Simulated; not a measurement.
# Ge_O (0) in a 72-atom cell of ZnO (P6_3mc), part 2 of 2

Aim: the structure, spin and electronic states of Ge_O in ZnO (P6_3mc) with charge 0. The model is a cell of 72 host atoms with 1 O taken out and 1 Ge put in.

Plane-wave PAW DFT, r2SCAN and PBEsol; relaxation and single points of a defect supercell.

So far: Set-up; Relaxing the atoms, r2SCAN.

## 2. Relaxing the atoms, r2SCAN (continued)

Level of this step: plane-wave PAW DFT, r2SCAN; relaxation of all atoms of a defect supercell; PAW set soft_1.

Step by step:

| step | energy less that of the first step (eV) | largest force component (eV/Å) |
| --- | --- | --- |
| 1 | 0.0000 | 7.6320 |
| 2 | -3.9281 | 2.2334 |
| 3 | -5.1880 | 0.8041 |
| 4 | -5.4076 | 0.5239 |
| 5 | -5.4797 | 0.0612 |
| 6 | -5.4845 | 0.0424 |
| 7 | -5.4858 | 0.0371 |
| 8 | -5.4868 | 0.0114 |
| 9 | -5.4868 | 0.0117 |

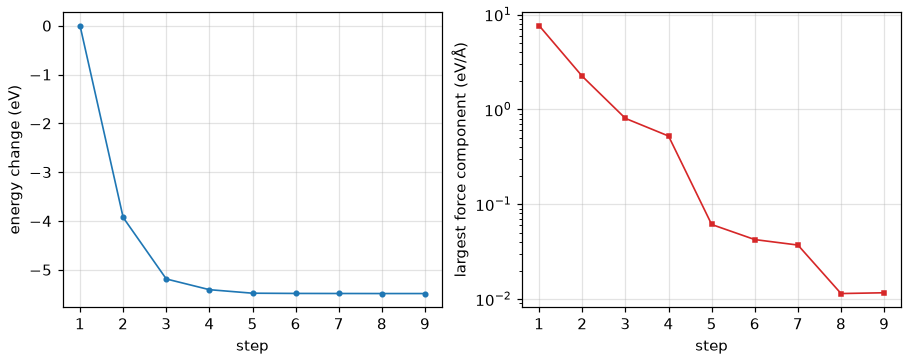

Energy and largest force along the relaxation.

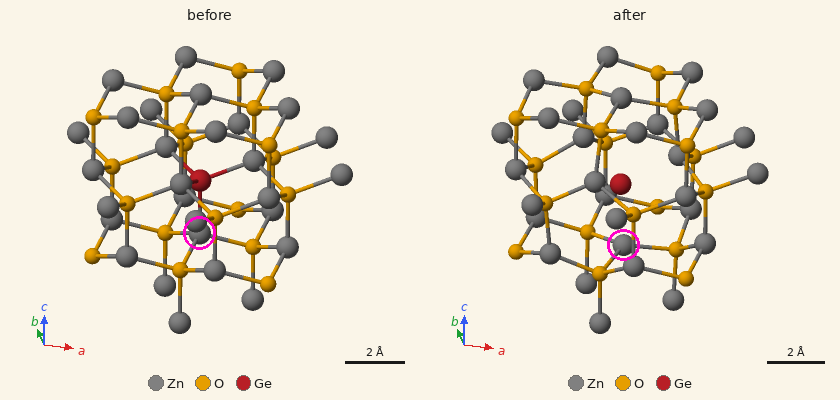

Before and after: the atoms that start within 5 Å of the centre. Zn33, which moves most, is ringed if it is among them.

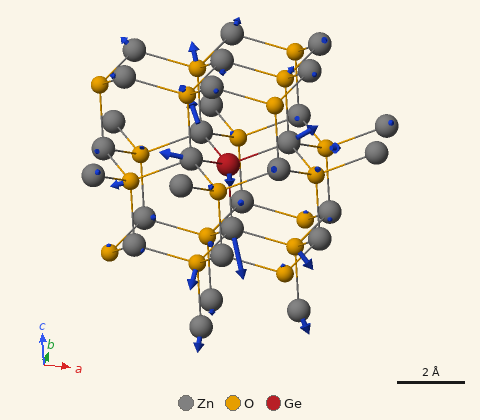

Displacements in the relaxation from the typed sites near the centre, exaggerated, the mean shift taken out; the longest in the cell stands for 0.53 Å.

The atoms that moved most (Å, from the sites as typed, ahead of the random displacement, the mean shift of all atoms taken out):

| atom | dx | dy | dz | length |
| --- | --- | --- | --- | --- |
| Zn33 | 0.173 | -0.095 | -0.496 | 0.534 |
| Zn38 | -0.188 | 0.098 | 0.296 | 0.364 |
| Zn62 | 0.140 | 0.276 | 0.105 | 0.327 |
| Zn30 | -0.174 | -0.247 | 0.105 | 0.320 |
| O60 | 0.143 | 0.071 | -0.229 | 0.279 |
| O28 | 0.012 | -0.154 | -0.224 | 0.272 |
| O40 | -0.076 | 0.041 | 0.240 | 0.256 |
| Zn58 | 0.061 | 0.034 | -0.199 | 0.211 |

The largest force component ends at 0.0117 eV/Å, within the tolerance of 0.02 eV/Å. The energy fell by 5.49 eV, counted from the randomly displaced start.

Neighbours of Ge35 at the end:

| atom | distance (Å) |
| --- | --- |
| Zn33 | 2.300 |
| Zn62 | 2.315 |
| Zn30 | 2.317 |
| Zn38 | 2.356 |
| O36 | 3.071 |
| O59 | 3.217 |
| O27 | 3.219 |
| O43 | 3.238 |
| O11 | 3.255 |

## 3. Levels and charges at this geometry

The relaxed structure is kept and the sampling changed to a 2×2×2 shifted mesh. This run also reports how far each state near the gap is spread.

The sampling is now a 2×2×2 shifted mesh.

Contents of q0.point/input.yaml:

```yaml
crystal:
  checkpoint: "../q0.relax_smeared.run"
  host: checkpoint
basis:
  ecutwfc: 500
  xc_grid: 2
hamiltonian:
  xc: r2scan
  pseudopotentials: { kind: paw, paw: { folder: soft_1 } }
kpoints:
  mp_grid: { grid: [2, 2, 2], shift: [0.5, 0.5, 0.5] }
scf:
  occupations: { method: fermi_dirac, width: 0.01 }
  max_iter: 100
output:
  forces: true
  eigenvalues: true
  charged_corrections:
    epsilon: [5.3, 5.3, 5.34]
    static_epsilon: [10.07, 10.07, 10.93]
    defect_position: [0.555556, 0.444444, 0.439946]
  eigenstates: { localisation: true }
  populations: true
  band_densities: [{ bands: [v1, v1] }, { bands: [c1, c1] }]
  write_density: true
  write_potential: true
  volumetric_format: npy
checkpoint:
  read: "../q0.relax_smeared.run"
  write: "../q0.point.run"
  compress: false
  write_wavefunctions: false
  write_every: 100000
```

Run with:

```console
$ dft run input.yaml --threads 4 --pin off --max-ram 15073MiB --backend cpu --events-out ev --progress --plain --runs-dir out
```

Numbers of over 12 decimals in the logs are rounded to 6 here.

What it wrote:

```text
[...]
crystal.checkpoint: the structure is that of <dir>, a `relax` run, at its step 9: its result, under r2scan at a charge of 0 e; 72 atoms read, 0 with a starting moment; crystal.structure_sha256 for this input is
[...]
Crystal: 72 atoms, lattice volume = 850.248 Å³
Basis set: ecut = 500 eV, 21561 PW (Γ), exchange–correlation on 144×144×160 points (8 copies of the dense FFT grid, shifted against one another)
Bands: 400, of which v1, the nominal top of the filled ones, is band 328 counted from 1 (327 counted from 0)
Symmetry: 1 space group operations
[...]
k-points: 4 of 8 (time reversal used)
[...]
SCF iter  14: F=-143946.633013 eV  HF=-143946.633013 eV  |F-HF|=3.45e-8  |Δ(HF+E_count)|=   7.80e-9  Δρ=1.71e-6  dr2=4.62e-8  dr2_τ=6.34e-10  ethr=1.52e-11  ⟨swp⟩=8.0  Hψ=9220  notcnv=0
SCF 1 converged in 14 iterations: F = -143946.633013 eV  dr2 = 4.62e-8
[...]
SCF converged after 14 iterations
Free energy (F): -143946.633013 eV
[...]
Internal energy: -143946.627032 eV  (E = F + TS)
E sigma→0 (E₀):  -143946.630022 eV
Entropy (-TS):   -0.005981 eV (-0.083 meV/atom)
Fermi energy:    8.581115 eV
[...]
--- Forces (eV/Å), atoms counted from 1 ---
  atom   1  Zn    -0.01822025     0.00089342    -0.02583630
  atom   2  Zn     0.01218524    -0.00418027    -0.00092378
  [... 24 atoms left out ...]
  atom  27  O      0.00510876    -0.02442117    -0.02352584
  [... 2 atoms left out ...]
  atom  30  Zn     0.06273783    -0.02143024     0.02686197
  [... 2 atoms left out ...]
  atom  33  Zn    -0.04373871     0.01501638    -0.03529726
  [... 1 atom left out ...]
  atom  35  Ge     0.01786081    -0.01079792     0.02869131
  atom  36  O      0.01478165    -0.00937782    -0.04739804
  atom  37  Zn     0.00775109    -0.00191640     0.00998288
  atom  38  Zn    -0.00049768     0.01331020    -0.02732756
  [... 4 atoms left out ...]
  atom  43  O     -0.00278230     0.02573740    -0.00023339
  [... 15 atoms left out ...]
  atom  59  O      0.00963540     0.01121538    -0.01975154
  [... 2 atoms left out ...]
  atom  62  Zn     0.02841310    -0.04728675     0.02753938
  [... 10 atoms left out ...]
  max |Σ_I F_I| component: 1.63e-2 eV/Å
--- Band table (eV) ---
[...]
[... further k-points left out ...]
--- Löwdin populations: 72 sites ---
  site symbol       q [e]
     0     Zn     10.5132
     1     Zn     10.5166
  [... 24 atoms left out ...]
    26      O      7.2860
  [... 2 atoms left out ...]
    29     Zn     10.5658
  [... 2 atoms left out ...]
    32     Zn     10.5563
  [... 1 atom left out ...]
    34     Ge     15.3320
    35      O      7.2782
    36     Zn     10.5211
    37     Zn     10.5586
  [... 4 atoms left out ...]
    42      O      7.2877
  [... 15 atoms left out ...]
    58      O      7.2866
  [... 2 atoms left out ...]
    61     Zn     10.5664
  [... 10 atoms left out ...]
  spilling = 0.009108 (of n_electrons = 656.000000)
--- Band densities, each state counted as filled ---
  window                                       electrons  max residual (eV)  cut levels
  bands: [v1, v1]                               2.000000             1.8e-9           0
  bands: [c1, c1]                               2.000000             9.5e-5           0
```

It took 3.8 min on 4 threads of Arm Neoverse V2, shared host; peak memory 7.5 GiB.

The column dr2 measures how far the density is from self-consistency, as an energy; F and HF (Harris–Foulkes) agree once it is small.

Under r2SCAN at a 2×2×2 shifted mesh the largest force component on this structure is 0.06 eV/Å.

From eigenstates.tsv, first k-point; energies on the run's zero. The participation number counts the atoms that a state is spread over, of 72; bands count from 0.

| spin | band | energy (eV) | occupation | participation | largest share on | share |
| --- | --- | --- | --- | --- | --- | --- |
| both | 322 | 6.698 | 2.00 | 56.9 | O47 | 0.03 |
| both | 323 | 6.705 | 2.00 | 52.0 | O63 | 0.04 |
| both | 324 | 6.838 | 2.00 | 53.9 | O20 | 0.04 |
| both | 325 | 6.899 | 2.00 | 52.8 | O55 | 0.03 |
| both | 326 | 8.222 | 2.00 | 7.3 | Ge35 | 0.32 |
| both | 327 | 8.307 | 2.00 | 7.8 | Ge35 | 0.31 |
| both | 328 | 8.744 | 0.00 | 6.3 | Ge35 | 0.37 |
| both | 329 | 9.954 | 0.00 | 68.4 | Ge35 | 0.03 |
| both | 330 | 10.761 | 0.00 | 59.4 | Ge35 | 0.03 |
| both | 331 | 10.857 | 0.00 | 55.5 | O39 | 0.03 |
| both | 332 | 11.078 | 0.00 | 67.6 | O19 | 0.02 |

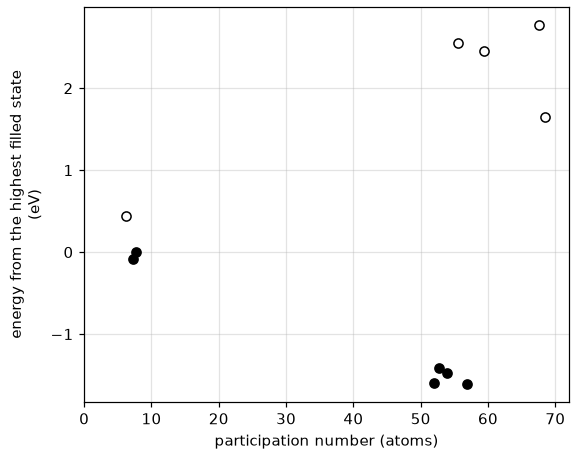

States next to the filling edge at the first k-point: energy against spread. Filled marks are occupied, open marks empty.

Löwdin populations of the atoms near the centre, and their excess over far atoms of the same element, which can also hold differences between inequivalent host sites (the log counts sites from 0):

| atom | distance from the centre (Å) | electrons | excess |
| --- | --- | --- | --- |
| Ge35 | 0.18 | 15.332 | - |
| Zn30 | 2.24 | 10.566 | 0.048 |
| Zn62 | 2.26 | 10.566 | 0.049 |
| Zn38 | 2.28 | 10.559 | 0.041 |
| Zn33 | 2.48 | 10.556 | 0.039 |
| Zn37 | 3.16 | 10.521 | 0.003 |
| O27 | 3.21 | 7.286 | -0.032 |
| O59 | 3.21 | 7.287 | -0.031 |

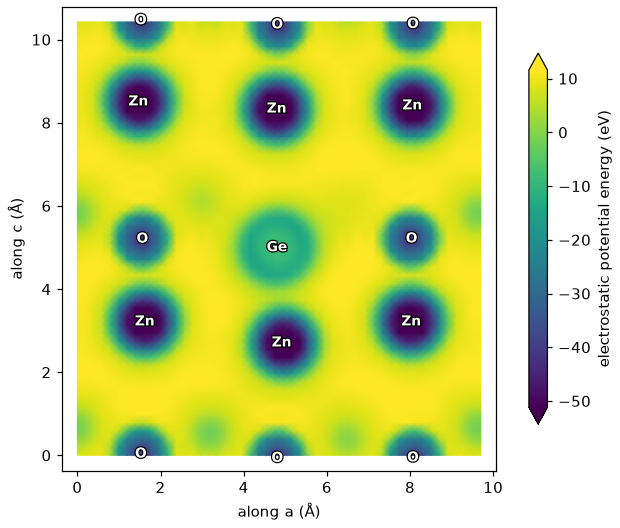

Electrostatic potential energy in the ac plane at fractional y = 0.444, through the centre, with atoms of Zn and O and Ge within 0.45 Å of it. With pseudopotentials it is smooth inside the atoms' cores, unlike the true potential.

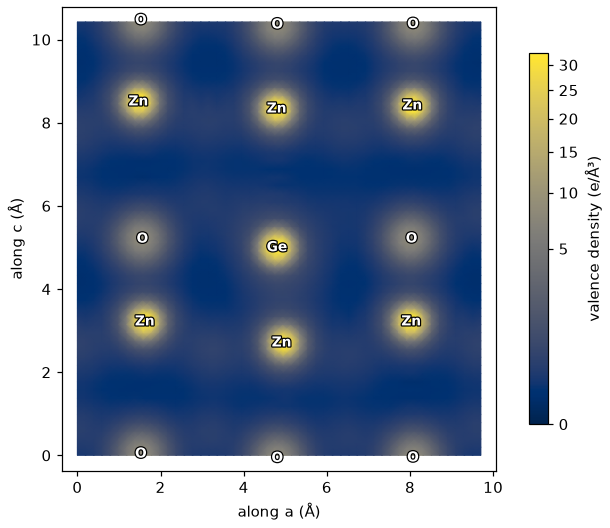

Valence density in the ac plane at fractional y = 0.444, through the centre, with atoms of Zn and O and Ge within 0.45 Å of it. It is the smooth field of the valence electrons, not physical close to the nuclei. The colour scale is stretched toward low values.

## 4. Single point, PBEsol

PBEsol on the same structure is run to see how far the result rests on the functional, though not on the errors that semilocal functionals share; the sampling changes too, to one point at (¼, ¼, ¼), so differences hold both changes.

The sampling is now one point at (¼, ¼, ¼).

Contents of q0.pbesol/input.yaml:

```yaml
crystal:
  checkpoint: "../q0.relax_smeared.run"
  host: checkpoint
basis:
  ecutwfc: 420
  xc_grid: 2
hamiltonian:
  xc: pbesol
  pseudopotentials: { kind: paw, paw: { folder: soft_1 }, xc_functional: pbe }
kpoints:
  mp_grid: { grid: [1, 1, 1], shift: [0.25, 0.25, 0.25] }
scf:
  occupations: { method: fermi_dirac, width: 0.01 }
  max_iter: 100
output:
  forces: true
  eigenvalues: true
  charged_corrections:
    epsilon: [5.3, 5.3, 5.34]
    static_epsilon: [10.07, 10.07, 10.93]
    defect_position: [0.555556, 0.444444, 0.439946]
checkpoint:
  write: "../q0.pbesol.run"
  compress: false
  write_wavefunctions: false
  write_every: 100000
```

What it wrote:

```text
[...]
Crystal: 72 atoms, lattice volume = 850.248 Å³
Basis set: ecut = 420 eV, 16571 PW (Γ), exchange–correlation on 144×144×144 points (8 copies of the dense FFT grid, shifted against one another)
Bands: 400, of which v1, the nominal top of the filled ones, is band 328 counted from 1 (327 counted from 0)
Symmetry: 1 space group operations
[...]
k-points: 1
[...]
SCF iter   1: F=—  HF=-142027.086927 eV  |F-HF|=—  |Δ(HF+E_count)|=         —  Δρ=1.10e-1  dr2=9.68e1  ethr=3.10e-3  ⟨swp⟩=6.0  Hψ=1712  notcnv=0  defer=11
[...]
SCF iter   6: F=—  HF=-142005.459114 eV  |F-HF|=—  |Δ(HF+E_count)|=   5.17e-3  Δρ=1.58e-3  dr2=1.36e-2  ethr=8.83e-6  ⟨swp⟩=3.0  Hψ=677  notcnv=0  defer=45
[...]
Entropy (-TS):   -0.000002 eV (-0.000 meV/atom)
Fermi energy:    8.534778 eV
[...]
--- Forces (eV/Å), atoms counted from 1 ---
  atom   1  Zn    -0.00043724     0.00127048    -0.00215660
  atom   2  Zn    -0.00298437    -0.00213679    -0.00342190
  [... 24 atoms left out ...]
  atom  27  O     -0.00819224     0.03632085    -0.02408028
  [... 2 atoms left out ...]
  atom  30  Zn     0.00892009    -0.04066172     0.06087526
  [... 2 atoms left out ...]
  atom  33  Zn     0.00989556     0.01109022    -0.04657525
  [... 1 atom left out ...]
  atom  35  Ge    -0.03479762     0.01819835    -0.04275577
  atom  36  O      0.01338241    -0.00866081     0.03776596
  atom  37  Zn     0.00097150     0.00224657    -0.01363905
  atom  38  Zn    -0.00301816    -0.01209919     0.00583550
  [... 4 atoms left out ...]
  atom  43  O      0.03935259     0.00014416    -0.02853640
  [... 15 atoms left out ...]
  atom  59  O     -0.02556513    -0.01232932    -0.02570683
  [... 2 atoms left out ...]
  atom  62  Zn     0.04788928     0.00008746     0.03596080
  [... 10 atoms left out ...]
  max |Σ_I F_I| component: 5.89e-5 eV/Å
--- Band table (eV) ---
[...]
[key lines of the parts left out:]
SCF converged after 14 iterations
Free energy (F): -142005.455473 eV
```

It took 35 s on 4 threads; peak memory 2 GiB.

Under PBEsol at one point at (¼, ¼, ¼) the largest force component on this structure is 0.06 eV/Å. Filled and empty levels lie 0.25 eV apart, against 0.42 eV under r2SCAN at the same k-points.

From the caveats of place-levels on the r2SCAN run of this state at a 2×2×2 shifted mesh, each cut to its opening words:

- charge 0: its displacements don't fall off away from the defect: farther atoms stand 0.058 Å off the host's places

## 5. Summary of results

```yaml
charge: 0
total_moment: none, the run has no spin polarisation
energy_over_the_lowest_state_of_this_charge_uncorrected: 0.38 eV
energy_gained_in_the_first_finished_relaxation_of_this_state_as_set_up: 5.49 eV, from the randomly displaced start
largest_displacement_from_the_ideal_sites_r2scan: 0.53 Å
neighbours_of_ge35_r2scan: Zn 2.30, Zn 2.31, Zn 2.32, Zn 2.36, O 3.07, O 3.22, O 3.22, O 3.24, O 3.25 Å
move_of_ge35_off_its_site: 0.18 Å
states_at_the_filling_edge: filled in part
```

**Reading.** At charge 0 the cell relaxes by 5.49 eV from its start (a figure that depends in part on that start) in its first finished relaxation; after the last one (r2SCAN) atoms stand up to 0.53 Å from the ideal sites. place-levels (r2SCAN) holds charge 0 at 2 μB (lowest) and 0 μB (0.38 eV over the lowest), and puts (0/−1) at 1.35 eV (with band filling) (no change of the lowest state) above the valence top, with a gap of 1.23 eV. Another run of this charge, with another spin or start, lies 0.38 eV lower under r2SCAN at a 2×2×2 shifted mesh, so this is not the ground state. The energy fell by 5.487 eV from the randomly displaced start; against the sites as typed, Zn33 ends farthest off, by 0.53 Å, once the mean shift is taken out. Under r2SCAN at a 2×2×2 shifted mesh, some levels at the filling edge are filled in part, under a smearing of 0.01 eV. Fixed occupations did not converge here, and a width of 0.01 eV did. Keep in mind: r2SCAN makes the gap too small and tends to spread out bound carriers.

[Logs are printed without paths, hosts, clocks, repeated set-up lines and the standing remarks that a program may print on its own settings, such as how far it seeks lower states.]

[Hosts, paths, dates, database ids (printed as entryN), source tags and the programs' standing remarks are cut or masked in the printed files.]

[A defect's name tells the site on which it was built; relaxed atoms can leave that site.]

[For some hosts the program warned that the k-mesh of the response run may be too coarse for force constants and the static dielectric constant; such warnings are not shown here.]
